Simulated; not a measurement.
# As2S3 (layers cut from the bulk crystal): the gap up the ladder of methods

Aim: the gap of As2S3 (layers cut from the bulk crystal) at several levels of theory on one structure, with the time that each takes.

Calculated with an electronic-structure code; density functionals, hybrids and G0W0, plane waves, PAW.

**1. The structure**

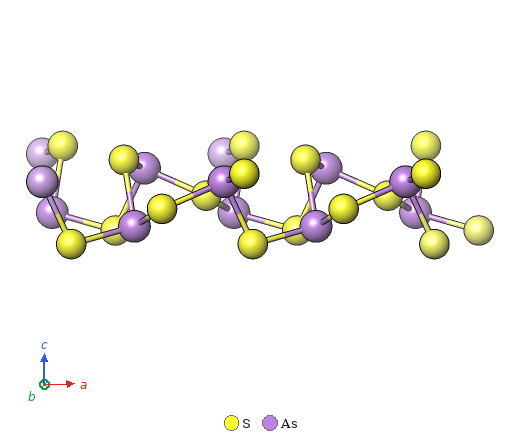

The cell as given, nearly edge on (sulfur yellow, arsenic purple). 2×1×1 cells are drawn. Some periodic images of atoms are drawn too.

The cell holds 10 atoms: 6 S and 4 As. Its edges and angles: a = 5.867 Å, b = 8.612 Å, c = 28.300 Å, α = 90.0°, β = 90.0°, γ = 90.0°. It derives from As2S3. Vacuum lies along c.

The structure was relaxed with PBE-D3(BJ). At the settings of the band run the largest force is still 0.06 eV/Å. The runs that relaxed it are not among those shown. The Coulomb interaction is cut off across the vacuum.

**2. PBE on the 4×2×1 mesh**

Levels along a band path, at the cheap level, show where the edges lie and whether the meshes to come will hold them.

This step: DFT, PBE, plane waves, PAW; PAW set soft_1.

File input.yaml:

```yaml
crystal:
  lattice:
    - [5.8670949069, -0.0055456999, 0.0]
    - [0.0131531213, 8.6120453409, 0.0]
    - [0.0, 0.0, 28.3]
  atoms:
    - { symbol: S, position: [0.3059733602, 0.7711506235, 0.4548372078] }
    - { symbol: S, position: [0.0618591144, 0.270539523, 0.4552225874] }
    - { symbol: As, position: [0.9578112768, 0.8769933328, 0.4720284003] }
    - { symbol: As, position: [0.4099828335, 0.376512334, 0.4722576908] }
    - { symbol: S, position: [0.8056826654, 0.6475102127, 0.4987652584] }
    - { symbol: S, position: [0.5620317576, 0.1475689086, 0.4995567702] }
    - { symbol: As, position: [0.4656035102, 0.7323182814, 0.5275858477] }
    - { symbol: As, position: [0.9030887977, 0.2315797138, 0.5280450247] }
    - { symbol: S, position: [0.0153490703, 0.9834420927, 0.5451627922] }
    - { symbol: S, position: [0.3521391439, 0.4848432675, 0.5451068032] }
  periodic: [true, true, false]
kpoints:
  mp_grid: { grid: [4, 2, 1] }
  band_path:
    path: [[0, 0, 0], [0.5, 0, 0], [0.5, 0.5, 0], [0, 0.5, 0], [0, 0, 0]]
    npoints: 10
hamiltonian:
  xc: pbe
  pseudopotentials: { kind: paw, paw: { folder: soft_1 } }
scf:
  occupations: { method: fermi_dirac, width: 0.02 }
  n_extra_bands: 7
output:
  eigenvalues: true
  forces: true
  stress: true
  write_density: true
  write_potential: true
  elf: true
  volumetric_format: npy
```

Run with:

```console
> dft run input.yaml --threads 4 --pin off --max-ram 17510MiB --backend cpu --events-out ev --progress --plain --runs-dir out
```

Numbers of over 12 decimals in the logs are rounded to 6 here.

The program printed:

```text
scf.n_extra_bands = 7 over 48 filled bands (N_el = 96.0): the run solves 55 bands
Engine: dft, aarch64-unknown-linux-gnu
Pseudopotentials: kind: paw
Pseudopotential: S, paw, valence charge 6, recommended cutoff 420 eV (normal), soft_1/S.paw
Pseudopotential: As, paw, valence charge 15, recommended cutoff 420 eV (normal), soft_1/As.paw
Functional definition: PBE
  parameter kappa = 0.804
  parameter beta = 0.066725
  exchange = pbe_x(kappa = kappa, mu = beta*pi^2/3)
  correlation = pbe_c(beta = beta)
Crystal: 10 atoms, lattice volume = 1429.936 Å³
Basis set: ecut = 420 eV, 27981 PW (Γ), exchange–correlation on 80×120×384 points (8 copies of the dense FFT grid, shifted against one another)
Bands: 55, of which v1, the nominal top of the filled ones, is band 48 counted from 1 (47 counted from 0)
Symmetry: 1 space group operations
Space group: P1 (ITA 1), of the structure as read, at distance tolerance 1.1e-4 Å
k-points: 6 of 8 (time reversal used)
Non-local potential: S, projectors of the file, l = 0: 2, l = 1: 2, l = 2: 1
Non-local potential: As, projectors of the file, l = 0: 2, l = 1: 2, l = 2: 3, l = 3: 1
PAW form: soft (Blöchl's): semilocal exchange-correlation on the pseudo side does not see the compensation charge
PAW one-centre angular grid: S, 110 points (default); XC on 64 Gauss nodes
PAW one-centre angular grid: As, 590 points (default); XC on 64 Gauss nodes
Initial density: superposition of atomic densities (neutral atoms: chi_scale 0, normalization atom)
Initial wavefunctions: pseudopotential atomic-orbital guess
Functional: x = pbe(κ = 0.804, μ = 0.219515), c = pbe(β = 0.066725)
SCF iter   1: F=—  HF=-24839.657139 eV  |F-HF|=—  |Δ(HF+E_count)|=         —  Δρ=1.69e-2  dr2=5.76e0  ethr=3.10e-3  ⟨swp⟩=10.7  Hψ=1732  notcnv=0
preconditioner: auto → Resta (q_TF=auto, 1.739 Å⁻¹)  ε∞=1.7  [insulator: Δε(μ)=2.775 eV  Ē_g=8.894 eV  σ=0.020 eV  W_gap=1.00  n_scr=132 (ndim 8)  ℏωp=7.3 eV  f_vac=0.784  D(μ)=0.00/eV (n_scr^D=0)  ε∞_Penn≈1.7  vacuum switching on, ρ_ref=5.7e-3 e/Å³]
SCF iter   2: F=—  HF=-24838.316632 eV  |F-HF|=—  |Δ(HF+E_count)|=    1.34e0  Δρ=7.81e-3  dr2=7.27e-1  ethr=3.10e-3  ⟨swp⟩=3.5  Hψ=602  notcnv=0  defer=16
SCF iter   3: F=—  HF=-24838.189223 eV  |F-HF|=—  |Δ(HF+E_count)|=   1.27e-1  Δρ=3.73e-3  dr2=1.35e-1  ethr=7.57e-4  ⟨swp⟩=3.8  Hψ=738  notcnv=0  defer=16
SCF iter   4: F=—  HF=-24838.182304 eV  |F-HF|=—  |Δ(HF+E_count)|=   6.92e-3  Δρ=1.46e-3  dr2=2.36e-2  ethr=1.40e-4  ⟨swp⟩=2.8  Hψ=483  notcnv=0  defer=16
SCF iter   5: F=—  HF=-24838.180498 eV  |F-HF|=—  |Δ(HF+E_count)|=   1.81e-3  Δρ=3.62e-4  dr2=5.87e-3  ethr=2.46e-5  ⟨swp⟩=3.7  Hψ=669  notcnv=0  defer=16
SCF iter   6: F=—  HF=-24838.179902 eV  |F-HF|=—  |Δ(HF+E_count)|=   5.96e-4  Δρ=1.16e-4  dr2=2.02e-4  ethr=6.11e-6  ⟨swp⟩=2.3  Hψ=459  notcnv=0  defer=16
SCF iter   7: F=—  HF=-24838.179979 eV  |F-HF|=—  |Δ(HF+E_count)|=   7.71e-5  Δρ=4.57e-5  dr2=3.39e-5  ethr=2.11e-7  ⟨swp⟩=3.0  Hψ=606  notcnv=0  defer=16
SCF iter   8: F=—  HF=-24838.179957 eV  |F-HF|=—  |Δ(HF+E_count)|=   2.18e-5  Δρ=1.55e-5  dr2=3.55e-6  ethr=3.53e-8  ⟨swp⟩=3.5  Hψ=627  notcnv=0  defer=16
SCF iter   9: F=—  HF=-24838.179958 eV  |F-HF|=—  |Δ(HF+E_count)|=   1.62e-6  Δρ=4.89e-6  dr2=5.99e-7  ethr=3.70e-9  ⟨swp⟩=2.7  Hψ=615  notcnv=0  defer=16
SCF iter  10: F=-24838.179959 eV  HF=-24838.179958 eV  |F-HF|=5.71e-9  |Δ(HF+E_count)|=   2.97e-8  Δρ=2.02e-6  dr2=6.78e-8  ethr=1.04e-10  ⟨swp⟩=24.2  Hψ=3712  notcnv=0
SCF 1 converged in 10 iterations: F = -24838.179959 eV  dr2 = 6.78e-8
[...]
NSCF: frozen V_eff on 41 k-points
WARN: The output density's exchange-correlation potential varies sharply where the density is thin. Do not read a vacuum level from v_tot or v_xc, or from such a field of the output density. On a cell that repeats whose density bears no net charge and no dipole along the vacuum's axis use v_es (v_loc + v_h of the components); under efield.dipole_correction with no amplitude use v_es + v_field, which holds any externa [...]
SCF converged after 10 iterations
Free energy (F): -24838.179959 eV
Harris-Foulkes:  -24838.179958 eV  (|F-HF|=5.71e-9)
Internal energy: -24838.179959 eV  (E = F + TS)
E sigma→0 (E₀):  -24838.179959 eV
Fermi energy:    -4.524919 eV
--- Per-component energies (eV) ---
  E_band       = -2286.456776
  E_kinetic    = 1010.217919
  E_local      = -108149.244201  (includes V_loc(G=0)·N_el)
  E_nonlocal   = -1360.388230
  E_hartree    = 53752.141807
  E_xc         = -807.806591
  E_vxc        = -780.887397  (∫ρ·V_xc dr)
  E_paw        = -11706.537030  (= ΣΔE_a)
  E_vpaw       = -510.442673  (= ΣTr[D̂ρ^β])
  E_aug_tail   = -0.000027  (compensation charges beyond the density's cutoff)
  E_ewald      = 42423.436395
  E_smearing   = -0.000000  (= −TS)
  E_closure    = -0.000000  (closes the sum)
  Σ components = -24838.179959   (vs F -24838.179959, Δ=0.00e0)
--- Forces (eV/Å), atoms counted from 1 ---
  atom   1  S     -0.00837297    -0.00187710    -0.05769434
  atom   2  S      0.00819384    -0.00100784    -0.05840406
  atom   3  As     0.00348840    -0.00466901    -0.03515779
  atom   4  As    -0.00322277    -0.00559835    -0.03405808
  atom   5  S     -0.01909191     0.01875194    -0.00156170
  atom   6  S      0.01954231     0.01994005    -0.00277309
  atom   7  As     0.00132565    -0.01666818     0.03569164
  atom   8  As    -0.00270324    -0.01773423     0.03595722
  atom   9  S     -0.00886878     0.00443632     0.05915330
  atom  10  S      0.00971149     0.00434001     0.05883296
  max |Σ_I F_I| component: 8.64e-5 eV/Å
--- 2D stress c σ (N/m, compression-positive) ---
        0.635229      -0.000160       0.000000
       -0.000160       0.637699       0.000000
        0.000000       0.000000       0.000000
  P = ½ c Tr σ = 0.6365 N/m
--- Band table (eV; the first three rows and the last of 6) ---
  k-point 0: bands = [... 44 lower, -6.6354, -6.4013, -5.9744, -5.7945, -3.1892, -2.9991, -2.7900, -2.6526, ... 3 higher]
  k-point 1: bands = [... 44 lower, -6.2229, -6.2184, -5.9322, -5.9266, -3.1342, -3.1266, -2.7918, -2.7866, ... 3 higher]
  k-point 2: bands = [... 44 lower, -6.6548, -6.3075, -6.0230, -5.6252, -3.2968, -3.0603, -2.8771, -2.5701, ... 3 higher]
  k-point 5: bands = [... 44 lower, -6.6154, -6.6148, -6.0162, -6.0124, -3.2999, -3.2945, -2.9448, -2.9419, ... 3 higher]
```

Wall time 70 s (4 threads of Arm Neoverse V1, shared host); peak memory 3.3 GiB.

Reading the cycles: dr2 is the Hartree energy of the density residual (eV), the measure of convergence; HF is the Harris–Foulkes estimate of the energy, which meets the free energy F at convergence.

This step gave:

| Quantity | Value |
| --- | --- |
| filled bands | 48 |
| gap | 2.175 eV |
| valence top at | k = (0.300, 0.000, 0.000) |
| conduction bottom at | X |
| least direct gap | 2.210 eV |
| cell height | 28.3 Å |
| thickness between outer atoms | 2.556 Å |
| ionisation potential (top face) | 5.604 eV |
| electron affinity (top face) | 3.429 eV |

The gap is indirect, with the least direct gap 0.03 eV higher.

**3. r2SCAN on the 4×2×1 mesh**

The meta-GGA depends on the orbitals through the kinetic-energy density, which usually opens the gap somewhat.

This step: DFT, r2SCAN, plane waves, PAW; PAW set soft_1.

input.yaml: that of step 2 with these lines changed.

```diff
@@ -20,9 +20,14 @@
   band_path:
-    path: [[0, 0, 0], [0.5, 0, 0], [0.5, 0.5, 0], [0, 0.5, 0], [0, 0, 0]]
-    npoints: 10
+    path:
+      - [0.0, 0.0, 0.0]
+      - [0.5, 0.0, 0.0]
+      - [0.5, 0.5, 0.0]
+      - [0.0, 0.5, 0.0]
+      - [0.3, 0.0, 0.0]
+    npoints: 1
 hamiltonian:
-  xc: pbe
+  xc: r2scan
   pseudopotentials: { kind: paw, paw: { folder: soft_1 } }
 scf:
-  occupations: { method: fermi_dirac, width: 0.02 }
+  occupations: { method: fixed }
   n_extra_bands: 7
@@ -32,5 +37 @@
   stress: true
-  write_density: true
-  write_potential: true
-  elf: true
-  volumetric_format: npy
```

The program printed:

```text
[...]
Crystal: 10 atoms, lattice volume = 1429.936 Å³
Basis set: ecut = 500 eV, 36267 PW (Γ), exchange–correlation on 180×256×864 points (64 copies of the dense FFT grid, shifted against one another)
Bands: 55, of which v1, the nominal top of the filled ones, is band 48 counted from 1 (47 counted from 0)
Symmetry: 1 space group operations
[...]
k-points: 6 of 8 (time reversal used)
[...]
SCF iter   1: F=—  HF=-24895.253291 eV  |F-HF|=—  |Δ(HF+E_count)|=         —  Δρ=1.62e-2  dr2=4.74e0  dr2_τ=1.33e-1  ethr=3.10e-3  ⟨swp⟩=7.8  Hψ=1470  notcnv=0  defer=28
[...]
SCF iter  10: F=-24894.565490 eV  HF=-24894.565490 eV  |F-HF|=4.94e-8  |Δ(HF+E_count)|=   1.49e-8  Δρ=1.53e-6  dr2=5.32e-8  dr2_τ=2.52e-9  ethr=1.04e-10  ⟨swp⟩=18.7  Hψ=2155  notcnv=0
SCF 1 converged in 10 iterations: F = -24894.565490 eV  dr2 = 5.32e-8
[...]
atom   5  S     -0.10366437     0.30092233     0.01555895
  atom   6  S      0.10461601     0.30093148     0.01050161
  atom   7  As     0.06652333    -0.28233572    -0.22048306
  atom   8  As    -0.07007183    -0.28184947    -0.22053163
  atom   9  S     -0.10793804     0.14580668    -0.26142570
  atom  10  S      0.11098077     0.14354221    -0.26221772
  max |Σ_I F_I| component: 5.42e-5 eV/Å
--- 2D stress c σ (N/m, compression-positive) ---
       -0.217534      -0.000243       0.000000
       -0.000243      -0.196632       0.000000
        0.000000       0.000000       0.000000
  P = ½ c Tr σ = -0.2071 N/m
--- Band table (eV; the first three rows and the last of 6) ---
  k-point 0: bands = [... 44 lower, -6.9259, -6.6803, -6.2369, -6.0350, -3.1335, -2.9548, -2.7588, -2.5655, ... 3 higher]
  k-point 1: bands = [... 44 lower, -6.5021, -6.4973, -6.1871, -6.1813, -3.0801, -3.0716, -2.7146, -2.7091, ... 3 higher]
  k-point 2: bands = [... 44 lower, -6.9471, -6.5827, -6.2958, -5.8726, -3.2434, -3.0061, -2.7960, -2.5136, ... 3 higher]
  k-point 5: bands = [... 44 lower, -6.9026, -6.9018, -6.2814, -6.2778, -3.2353, -3.2295, -2.8931, -2.8897, ... 3 higher]
[key lines of the parts left out:]
SCF converged after 10 iterations
Free energy (F): -24894.565490 eV
Fermi energy:    -5.872577 eV
```

The job ended after 61 s (4 threads; peak memory 3.9 GiB; 4 min of CPU time).

Numbers from this step:

```
gap                             : 2.467 eV
valence top at                  : k = (0.300, 0.000, 0.000)
conduction bottom at            : X
least direct gap                : 2.501 eV
cell height                     : 28.30 Å
thickness between outer atoms   : 2.556 Å
ionisation potential (top face) : 5.851 eV
electron affinity (top face)    : 3.383 eV
```

The gap stands +0.29 eV against PBE.

**4. HSE06 on the 2×2×1 mesh**

HSE06 mixes in a quarter of exact exchange at short range. Exchange couples all pairs of k points, which makes a full band path dear, so levels are read on the mesh and at chosen points.

This step: DFT, HSE06, plane waves, PAW; PAW set soft_1.

input.yaml: that of step 3 with these lines changed.

```diff
@@ -18,3 +18,3 @@
 kpoints:
-  mp_grid: { grid: [4, 2, 1] }
+  mp_grid: { grid: [2, 2, 1] }
   band_path:
@@ -28,3 +28,3 @@
 hamiltonian:
-  xc: r2scan
+  xc: hse06
   pseudopotentials: { kind: paw, paw: { folder: soft_1 } }
@@ -33,5 +33,4 @@
   n_extra_bands: 7
+  convergence: { dr2_threshold: 1.0e-10 }
 output:
   eigenvalues: true
-  forces: true
-  stress: true
```

The program printed:

```text
[...]
davidson cushion auto → on  (no smearing: the cushion is to keep the highest requested band from converging to the state above it; pin scf.eigensolver.cushion to override)
Crystal: 10 atoms, lattice volume = 1429.936 Å³
Basis set: ecut = 420 eV, 27981 PW (Γ)
Bands: 55, of which v1, the nominal top of the filled ones, is band 48 counted from 1 (47 counted from 0)
Symmetry: 1 space group operations
[...]
k-points: 4
[...]
--- Band table (eV) ---
  k-point 0: bands = [... 44 lower, -7.3863, -7.1188, -6.6468, -6.3948, -2.8618, -2.6797, -2.4304, -2.2455, ... 3 higher]
  k-point 1: bands = [... 44 lower, -6.8929, -6.8879, -6.5654, -6.5586, -2.8063, -2.7978, -2.4223, -2.4163, ... 3 higher]
  k-point 2: bands = [... 44 lower, -7.3384, -7.0945, -6.7387, -6.3048, -3.0946, -2.7314, -2.5708, -2.2093, ... 3 higher]
  k-point 3: bands = [... 44 lower, -7.3206, -7.3176, -6.7138, -6.7108, -2.9663, -2.9611, -2.5944, -2.5910, ... 3 higher]
  the weakly bound empty levels are not read free of the cell's end (exact_exchange)
[key lines of the parts left out:]
Free energy (F): -24845.550230 eV
Fermi energy:    -6.304837 eV
```

Wall time 5 min (4 threads); peak memory 2.9 GiB; 19 min of CPU time.

Numbers from this step:

```yaml
gap: 3.165 eV
valence_top_at: k = (0.300, 0.000, 0.000)
conduction_bottom_at: X
least_direct_gap: 3.210 eV
ionisation_potential_top_face: 6.248 eV
electron_affinity_top_face: 3.083 eV
```

The gap stands +0.99 eV against PBE.

[end of part 1 of 2]

[Paths, hosts, dates, memory and timing lines, banners, echoed tables and standing remarks are left out of the program output.]

[Logs are printed without paths, hosts, clocks, repeated set-up lines and the standing remarks that a program may print on its own settings, such as how far it seeks lower states.]

[Runs of the session that timed out or met a known fault of the program may be left out.]

[Cells called generated may have been cut or substituted from an entry of the Crystallography Open Database or the Materials Project.]

[Hosts, paths, dates, database ids (printed as entryN), source tags and the programs' standing remarks are cut or masked in the printed files.]
